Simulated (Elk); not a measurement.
**FeP: spin-resolved bands and density of states**

How do the spin channels of FeP fill?

Calculated with Elk 11.2.3 (patched build); PBE; all-electron APW+lo, Dirac cores, scalar-relativistic bands.

### 1. Starting point

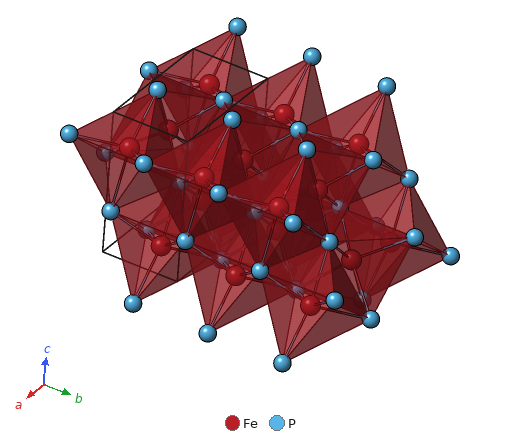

The cell as given, from a free direction (iron red, phosphorus blue). 1×3×1 cells are drawn. Some periodic images of atoms are drawn too.

Coordinates:

```cif
data_structure
_symmetry_space_group_name_H-M 'P 1'
_symmetry_Int_Tables_number 1
_cell_length_a 5.1870
_cell_length_b 3.0930
_cell_length_c 5.7930
_cell_angle_alpha 90.000
_cell_angle_beta 90.000
_cell_angle_gamma 90.000
_cell_volume 92.94
loop_
_atom_site_label
_atom_site_type_symbol
_atom_site_fract_x
_atom_site_fract_y
_atom_site_fract_z
_atom_site_occupancy
Fe1 Fe 0.99500 0.75000 0.20000 1
Fe2 Fe 0.00500 0.25000 0.80000 1
Fe3 Fe 0.50500 0.25000 0.70000 1
Fe4 Fe 0.49500 0.75000 0.30000 1
P5 P 0.81000 0.75000 0.57000 1
P6 P 0.19000 0.25000 0.43000 1
P7 P 0.69000 0.25000 0.07000 1
P8 P 0.31000 0.75000 0.93000 1
```

### 2. The magnetic state

Bands and densities of states are read from a converged potential, so the magnetic state comes first.

This is the lowest of the starts that converged (antiferro +--+).

Moments are seeded by fields in the spheres (the last three columns under atoms), set against the wanted direction and reduced each loop.

elk.in

```
tasks
  0

xctype
  20

rgkmax
  7.0

nempty
  8

swidth
  0.001837

reducebf
  0.5

epsengy
  1e-05

maxscl
  100

lmaxi
  3

spinpol
  .true.

sppath
  './'

avec
  9.80200940843 0.00000000000 0.00000000000
  0.00000000000 5.84492290347 0.00000000000
  0.00000000000 0.00000000000 10.94718343996

atoms
  2
  'Fe.in'
  4
  0.9950000000 0.7500000000 0.2000000000   0.000000 0.000000 -0.140000
  0.0050000000 0.2500000000 0.8000000000   0.000000 0.000000 0.140000
  0.5050000000 0.2500000000 0.7000000000   0.000000 0.000000 0.140000
  0.4950000000 0.7500000000 0.3000000000   0.000000 0.000000 -0.140000
  'P.in'
  4
  0.8100000000 0.7500000000 0.5700000000   0.000000 0.000000 0.000000
  0.1900000000 0.2500000000 0.4300000000   0.000000 0.000000 0.000000
  0.6900000000 0.2500000000 0.0700000000   0.000000 0.000000 0.000000
  0.3100000000 0.7500000000 0.9300000000   0.000000 0.000000 0.000000

ngridk
  6 10 6
```

Started as:

```bash
OMP_NUM_THREADS=4 elk
```

Numbers of over 12 decimals in the logs are rounded to 6 here.

Log:

```text
Warning(init1): few empty states an atom for a second variation :    8.000000000
 they are its basis, with spin, DFT+U, afieldc (12 by default), in Hartree-Fock and RDMFT; 30 and more for pressures
Warning(gndstate): core states of species 2 leak from the muffin-tin :   0.8901440500E-03

--- INFO.OUT ---
┌─────────────────────────┐
│ Elk code version 11.2.3 │
└─────────────────────────┘

All units are atomic (Hartree, Bohr, etc.)

┌─────────────────────────────────────────────────┐
│ Ground-state run starting from atomic densities │
└─────────────────────────────────────────────────┘

Lattice vectors :
   9.802009408       0.000000000       0.000000000
   0.000000000       5.844922903       0.000000000
   0.000000000       0.000000000       10.94718344

Species : 1 (Fe)
 parameters loaded from : Fe.in
 name : iron
 nuclear charge    :   -26.00000000
 electronic charge :    26.00000000
 atomic mass :    101799.2075
 muffin-tin radius :    2.203996829
 number of radial points in muffin-tin :    993
 inner part over the whole radius :   0.9990664611E-02
 number on inner part of muffin-tin    :    699
 approximate nuclear radius :   0.7160107270E-04
 number of mesh points to nuclear radius :    333
 atomic positions (lattice), magnetic fields (Cartesian) :
  1 :   0.49500000  0.25000000  0.20000000    0.00000000  0.00000000 -0.14000000
  2 :  -0.49500000 -0.25000000 -0.20000000    0.00000000  0.00000000  0.14000000
  3 :   0.00500000 -0.25000000 -0.30000000    0.00000000  0.00000000  0.14000000
  4 :  -0.00500000  0.25000000  0.30000000    0.00000000  0.00000000 -0.14000000

Species : 2 (P)
 parameters loaded from : P.in
 name : phosphorus
 nuclear charge    :   -15.00000000
 electronic charge :    15.00000000
 atomic mass :    56461.71230
 muffin-tin radius :    2.020330426
 number of radial points in muffin-tin :    793
 inner part over the whole radius :   0.9862063047E-02
 number on inner part of muffin-tin    :    552
 approximate nuclear radius :   0.6081821256E-04
 number of mesh points to nuclear radius :    250
 atomic positions (lattice), magnetic fields (Cartesian) :
  1 :   0.31000000  0.25000000 -0.43000000    0.00000000  0.00000000  0.00000000
  2 :  -0.31000000 -0.25000000  0.43000000    0.00000000  0.00000000  0.00000000
  3 :   0.19000000 -0.25000000  0.07000000    0.00000000  0.00000000  0.00000000
  4 :  -0.19000000  0.25000000 -0.07000000    0.00000000  0.00000000  0.00000000

Total number of atoms per unit cell :    8
Total muffin-tin volume :    317.5537423
 ratio of muffin-tin to unit cell volume :   0.5063151675

Spin treatment :
 spin-polarised
 global magnetic field (Cartesian) :    0.000000000       0.000000000       0.000000000
 collinear magnetisation in z-direction

Number of Bravais lattice symmetries :    8
Number of crystal symmetries         :    8
Crystal has inversion symmetry
Real symmetric eigensolver will be used

k-point grid :      6    10     6
k-point offset :    0.000000000       0.000000000       0.000000000
k-point set is reduced with full crystal symmetry group
Total number of k-points :       96

Muffin-tin radius times maximum |G+k| :    7.000000000
 using average radius
Maximum |G+k| for APW functions       :    3.314137176
Maximum (1/2)|G+k|²                   :    5.491752612
Maximum |G| for potential and density :    12.00000000
Constant for pseudocharge density :    7
 order of it for each species :   14  14
 order of it for pair densities of each species (exact exchange by exxq0 0: 14) :   11   8
Radial integration step length :    1

G-vector grid sizes :     40    24    42
Number of G-vectors :    18319

Maximum angular momentum used for
 APW functions            :    8
 outer part of muffin-tin :    6
 inner part of muffin-tin :    3

Number of empty states         :     64
Total number of valence states :    214
Total number of core states    :     80

Third-order local-orbitals added for an l without core states : T
Total number of local-orbitals :    112

Exchange-correlation functional :     20     0     0
 Perdew-Burke-Ernzerhof, Phys. Rev. Lett. 77, 3865 (1996)
 gradient requirement :    1
 generalised gradient approximation (GGA)

Smearing type :    3
 Fermi-Dirac
Smearing width :   0.1837000000E-02
Effective electronic temperature (K) :    580.0787206

Mixing type :    3
 Broyden mixing, J. Phys. A: Math. Gen. 17, L317 (1984)

Kohn-Sham potential initialised from atomic data

┌──────────────────────────────┐
│ Self-consistent loop started │
└──────────────────────────────┘

┌─────────────────┐
│ Loop number : 1 │
└─────────────────┘

Energies :
 Fermi                       :     0.286777
 sum of occupied eigenvalues :     -3703.0415472616
 electron kinetic            :      6532.6060261622
 core electron kinetic       :      5937.2203835548
 Coulomb                     :     -12676.848711147
 Coulomb potential           :     -9803.0975409823
 nuclear-nuclear             :     -1158.7732875430
 electron-nuclear            :     -13270.020432846
 Hartree                     :      1751.9450092419
 Madelung                    :     -7775.2999406559
 xc potential                :     -432.20056804486
 xc effective B-field        :    -0.232219
 external B-field            :      0.000000
 exchange                    :     -309.82941654452
 correlation                 :     -7.363409
 electron entropic           :    -0.10159774416226E-02
 total energy                :     -6461.4365263982
 (external B-field energy excluded from total)

Density of states at Fermi energy :    88.81262565
 (states/Hartree/unit cell)

Estimated indirect band gap :   0.5660038237E-04
 from k-point 33 to k-point 5
Estimated direct band gap   :   0.2864225907E-02
 at k-point 61

Charges :
 core                        :    80.00000000
 valence                     :    84.00000000
 interstitial                :    12.75893780
 muffin-tins (core leakage)
  species : 1 (Fe)
   atom 1                    :    25.02460541     ( -0.2209170695E-06)
   atom 2                    :    25.02460541     ( -0.2209170695E-06)
   atom 3                    :    25.02460541     ( -0.2209170695E-06)
   atom 4                    :    25.02460541     ( -0.2209170695E-06)
  species : 2 (P)
   atom 1                    :    12.78566014     (  0.9321668647E-03)
   atom 2                    :    12.78566014     (  0.9321668647E-03)
   atom 3                    :    12.78566014     (  0.9321668647E-03)
   atom 4                    :    12.78566014     (  0.9321668647E-03)
 total in muffin-tins        :    151.2410622
 total calculated charge     :    163.9966986
 total charge                :    164.0000000
 error                       :   0.3301449427E-02

Moments :
 interstitial                :   0.2435196848E-16
 muffin-tins
  species : 1 (Fe)
   atom 1                    :    1.664654783
   atom 2                    :   -1.664654783
   atom 3                    :   -1.664654783
   atom 4                    :    1.664654783
  species : 2 (P)
   atom 1                    :   0.2247726887E-01
   atom 2                    :  -0.2247726887E-01
   atom 3                    :  -0.2247726887E-01
   atom 4                    :   0.2247726887E-01
 total in muffin-tins        :    0.000000000
 total moment                :   0.2435196848E-16

[... earlier loops left out ...]

┌──────────────────┐
│ Loop number : 19 │
└──────────────────┘

Energies :
 Fermi                       :     0.404367
 sum of occupied eigenvalues :     -3684.2279364358
 electron kinetic            :      6533.3900219352
 core electron kinetic       :      5937.2731070219
 Coulomb                     :     -12676.229140360
 Coulomb potential           :     -9806.7361882244
 nuclear-nuclear             :     -1158.7732875430
 electron-nuclear            :     -13265.004986232
 Hartree                     :      1747.5491334157
 Madelung                    :     -7772.8610462476
 xc potential                :     -410.83666280148
 xc effective B-field        :    -0.45108009092556E-01
 external B-field            :      0.000000
 exchange                    :     -309.56648277925
 correlation                 :     -7.366648
 electron entropic           :    -0.67867367970053E-03
 total energy                :     -6459.7729281224
 (external B-field energy excluded from total)

Density of states at Fermi energy :    54.36901161
 (states/Hartree/unit cell)

Estimated indirect band gap :   0.6516086149E-03
 from k-point 2 to k-point 16
Estimated direct band gap   :   0.5285734855E-02
 at k-point 10

Charges :
 core                        :    80.00000000
 valence                     :    84.00000000
 interstitial                :    12.81385974
 muffin-tins (core leakage)
  species : 1 (Fe)
   atom 1                    :    24.89993889     ( -0.2209173733E-06)
   atom 2                    :    24.89993889     ( -0.2209173733E-06)
   atom 3                    :    24.89993889     ( -0.2209173733E-06)
   atom 4                    :    24.89993889     ( -0.2209173733E-06)
  species : 2 (P)
   atom 1                    :    12.89659617     (  0.8901440500E-03)
   atom 2                    :    12.89659617     (  0.8901440500E-03)
   atom 3                    :    12.89659617     (  0.8901440500E-03)
   atom 4                    :    12.89659617     (  0.8901440500E-03)
 total in muffin-tins        :    151.1861403
 total calculated charge     :    163.9967694
 total charge                :    164.0000000
 error                       :   0.3230577858E-02

Moments :
 interstitial                :   0.7881094247E-17
 muffin-tins
  species : 1 (Fe)
   atom 1                    :   0.6082297727
   atom 2                    :  -0.6082297727
   atom 3                    :  -0.6082297727
   atom 4                    :   0.6082297727
  species : 2 (P)
   atom 1                    :  -0.1293677090E-02
   atom 2                    :   0.1293677090E-02
   atom 3                    :   0.1293677090E-02
   atom 4                    :  -0.1293677090E-02
 total in muffin-tins        :    0.000000000
 total moment                :   0.7881094247E-17

┌──────────────────────────────┐
│ Self-consistent loop stopped │
└──────────────────────────────┘

Warning : core states of species 2 leak from the muffin-tin :   0.8901440500E-03

Wrote STATE.OUT
```

Elapsed: 18 min, on 4 threads of Arm Neoverse V1, shared host; peak memory 0.6 GiB; 73 min of CPU time.

Spin moment in the muffin-tin sphere by atom:

| atom | spin moment in the muffin-tin sphere (μB) |
| --- | --- |
| Fe1 | 0.608 |
| Fe2 | -0.608 |
| Fe3 | -0.608 |
| Fe4 | 0.608 |
| P5 | -0.001 |
| P6 | 0.001 |
| P7 | 0.001 |
| P8 | -0.001 |

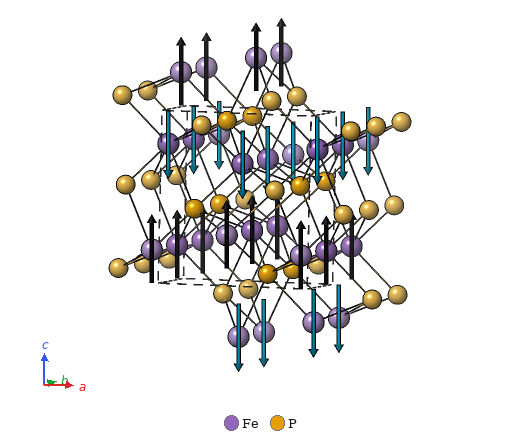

Spin moment in the muffin-tin sphere as arrows, the longest 0.608 μB. Up and down stand for the sign. Arrows give size and sign along the axis of quantisation, drawn up and down the page. The two directions have two colours. 1×2×1 cells are drawn. Some periodic images of atoms are drawn too.

Read from the output:

```
density of states at the Fermi level : 1.998 states/eV/cell
moment between the spheres           : 0 μB
magnetization                        : 0 μB
final state                          : antiferromagnetic
```

### 3. Levels along a path and on the mesh

The potential is kept. Point names follow a standard table for this cell's lattice and can differ from other conventions. The density of states is interpolated from the levels on the mesh (so its value at the Fermi level can differ from the smeared one of the ground-state run), and the bands are solved anew along a path of special points.

elk.in

```
tasks
  10
  20
  15

xctype
  20

rgkmax
  7.0

nempty
  8

swidth
  0.001837

reducebf
  0.5

epsengy
  1e-05

maxscl
  100

lmaxi
  3

spinpol
  .true.

sppath
  './'

avec
  9.80200940843 0.00000000000 0.00000000000
  0.00000000000 5.84492290347 0.00000000000
  0.00000000000 0.00000000000 10.94718343996

atoms
  2
  'Fe.in'
  4
  0.9950000000 0.7500000000 0.2000000000   0.000000 0.000000 -0.000140
  0.0050000000 0.2500000000 0.8000000000   0.000000 0.000000 0.000140
  0.5050000000 0.2500000000 0.7000000000   0.000000 0.000000 0.000140
  0.4950000000 0.7500000000 0.3000000000   0.000000 0.000000 -0.000140
  'P.in'
  4
  0.8100000000 0.7500000000 0.5700000000   0.000000 0.000000 0.000000
  0.1900000000 0.2500000000 0.4300000000   0.000000 0.000000 0.000000
  0.6900000000 0.2500000000 0.0700000000   0.000000 0.000000 0.000000
  0.3100000000 0.7500000000 0.9300000000   0.000000 0.000000 0.000000

ngridk
  6 10 6

wplot
  300 60 1
  -0.35000 0.25000

plot1d
  7 84
  0.00000000 0.00000000 0.00000000
  0.00000000 -0.50000000 0.00000000
  0.00000000 -0.50000000 0.50000000
  0.00000000 0.00000000 0.50000000
  0.00000000 0.00000000 0.00000000
  -0.50000000 0.00000000 0.00000000
  -0.50000000 -0.50000000 0.00000000
```

Started as:

```bash
OMP_NUM_THREADS=4 elk
```

Log:

```text
┌─────────────────────────────────┐
│ Elk code version 11.2.3 started │
└─────────────────────────────────┘

Info(readinput): the functional depends on the density's gradient
 muffin-tin radial points multiplied by    2.00000
 (not where nrmtscf is given)

┌───────────────────┐
│ Current task : 10 │
└───────────────────┘
Info(checkmt): changed muffin-tin radius of species 1 (Fe) from   2.4000 to   2.2040
Info(checkmt): changed muffin-tin radius of species 2 (P) from   2.2000 to   2.0203

Info(findsymcrys): atomic basis shift (lattice) :
  0.5000000000      0.5000000000       0.000000000
See GEOMETRY.OUT for new atomic positions

Info(writedos):
 Total density of states written to TDOS.OUT

 Partial density of states written to PDOS_Sss_Aaaaa.OUT
 for all species and atoms

 Spin-quantisation axis :    0.000000000       0.000000000       1.000000000

 Eigenvalues of a random matrix symmetrised with the site
 symmetries in the Yₗₘ basis written to ELMIREP.OUT for all
 species and atoms. Degenerate eigenvalues correspond to
 irreducible representations of each site symmetry group

 Interstitial density of states written to IDOS.OUT

 Fermi energy is at zero in plots

 DOS units are states/Hartree/unit cell

┌───────────────────┐
│ Current task : 20 │
└───────────────────┘

Info(bandstr):
 Band structure plot written to BAND.OUT

 Fermi energy is at zero in plot

 Vertex location lines written to BANDLINES.OUT

┌───────────────────┐
│ Current task : 15 │
└───────────────────┘

Warning(init1): few empty states an atom for a second variation :    8.000000000
 they are its basis, with spin, DFT+U, afieldc (12 by default), in Hartree-Fock and RDMFT; 30 and more for pressures

Info(writelsj):
 muffin-tin L, S and J expectation values written to LSJ.OUT

┌──────────────────┐
│ Elk code stopped │
└──────────────────┘
```

The job ended after 2.8 min (4 threads; peak memory 0.8 GiB; 11 min of CPU time).

The electronic bands at the labelled points (eV, zero at the Fermi level; # counts the bands kept):

| point | up #20 | up #21 | up #22 | up #23 | down #20 | down #21 | down #22 | down #23 |
| --- | --- | --- | --- | --- | --- | --- | --- | --- |
| Γ | -0.64 | -0.54 | -0.16 | -0.07 | -0.63 | -0.54 | -0.16 | -0.07 |
| X | -0.63 | -0.56 | -0.53 | 0.36 | -0.63 | -0.56 | -0.53 | 0.36 |
| S | -0.66 | -0.56 | -0.45 | 0.42 | -0.66 | -0.56 | -0.45 | 0.42 |
| Y | -0.60 | -0.51 | -0.27 | 0.84 | -0.60 | -0.51 | -0.27 | 0.84 |
| Γ | -0.64 | -0.54 | -0.16 | -0.07 | -0.63 | -0.54 | -0.16 | -0.07 |
| Z | -0.42 | -0.38 | -0.38 | 0.94 | -0.42 | -0.38 | -0.38 | 0.94 |
| U | -0.43 | -0.29 | -0.29 | 0.47 | -0.43 | -0.29 | -0.29 | 0.47 |

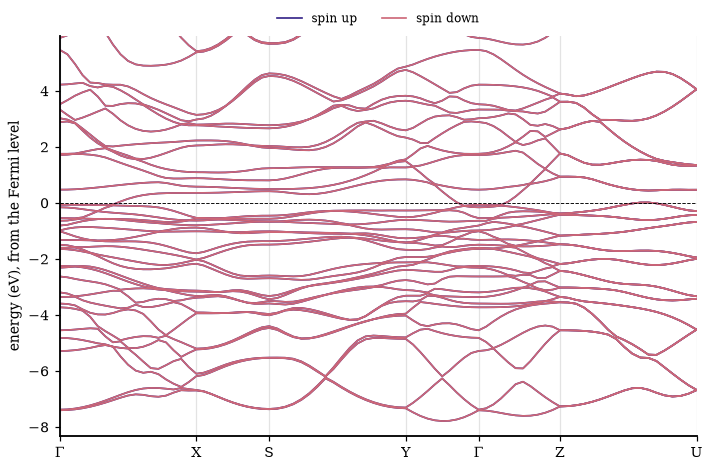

Electronic bands along the path; the two colours are the two spins.

The density of states has structure finer than the step of the table below, so its rows give means over 1 eV, whole bins alone (the curve runs from -9.52 to 6.75 eV). Peaks (eV: height): up = down -3.2: 5.98, -1.0: 5.10, -0.6: 8.08, -0.3: 7.05; Fe1 d up -2.0: 1.15, -1.0: 1.23, -0.7: 1.89, -0.3: 1.26; Fe1 d down -1.0: 0.91, -0.6: 1.63, -0.3: 1.80, 0.4: 1.14; P5 p up -3.9: 0.255, -3.2: 0.315, 3.1: 0.209, 3.8: 0.189; P5 p down -3.8: 0.284, -3.4: 0.285, 3.1: 0.196, 4.1: 0.188.

Table of density of states by energy, zero at the Fermi level; means over each step; values in states/eV/cell:

| energy (eV) | up = down | Fe1 d up | Fe1 d down | P5 p up | P5 p down |
| --- | --- | --- | --- | --- | --- |
| -9 | 0 | 0 | 0 | 0 | 0 |
| -8 | 0.0323 | 8.3e-4 | 7.3e-4 | 0.00215 | 0.00220 |
| -7 | 1.54 | 0.0490 | 0.0407 | 0.107 | 0.111 |
| -6 | 1.62 | 0.0779 | 0.0634 | 0.114 | 0.115 |
| -5 | 1.73 | 0.121 | 0.0894 | 0.118 | 0.120 |
| -4 | 2.94 | 0.344 | 0.223 | 0.179 | 0.184 |
| -3 | 3.97 | 0.539 | 0.437 | 0.189 | 0.164 |
| -2 | 3.62 | 0.787 | 0.554 | 0.0392 | 0.0408 |
| -1 | 4.49 | 1.05 | 0.839 | 0.0199 | 0.0308 |
| 0 | 2.79 | 0.460 | 0.741 | 0.0192 | 0.0228 |
| 1 | 2.46 | 0.369 | 0.570 | 0.0506 | 0.0529 |
| 2 | 2.45 | 0.318 | 0.403 | 0.0976 | 0.0964 |
| 3 | 2.22 | 0.228 | 0.271 | 0.141 | 0.137 |
| 4 | 2.06 | 0.167 | 0.225 | 0.161 | 0.161 |
| 5 | 0.148 | 0.00778 | 0.0104 | 0.00915 | 0.00774 |
| 6 | 1.18 | 0.0406 | 0.0460 | 0.0220 | 0.0212 |

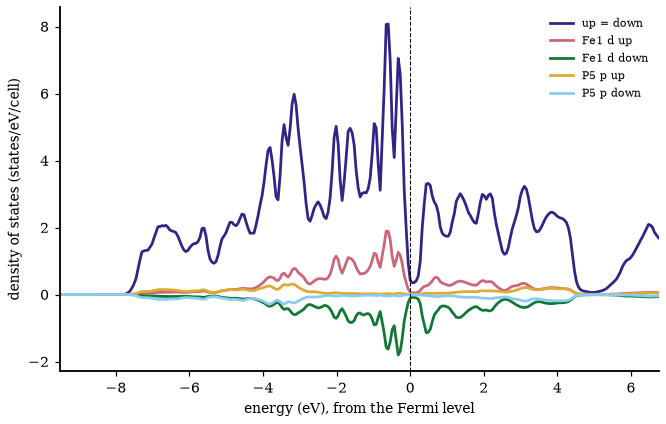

Density of states, plotted against energy. Down spins are drawn negative.

### 4. Summary of results

```json
{
  "state": "antiferromagnetic",
  "largest moment": "0.608 μB"
}
```

Right at the Fermi level (the table gives means over its steps) the density of states is 0.42 states/eV a cell for spin up and 0.42 for spin down. Within the window shown, the centres of the Fe1 d states of the two spins lie 0.55 eV apart, a rough measure of the splitting of the spins. The state is the lowest of the starts that converged. These are Kohn–Sham levels without spin–orbit coupling.

[Logs and program files are shortened in this print: banners, set-up blocks, solver, clock and traceback lines can be left out without a mark of their own.]

[Logs are printed without paths, hosts, clocks, repeated set-up lines and the standing remarks that a program may print on its own settings, such as how far it seeks lower states.]

[Hosts, paths, dates, database ids (printed as entryN), source tags and the programs' standing remarks are cut or masked in the printed files.]

[Where a cell is said to come from a database of computed structures, the database is the Materials Project.]
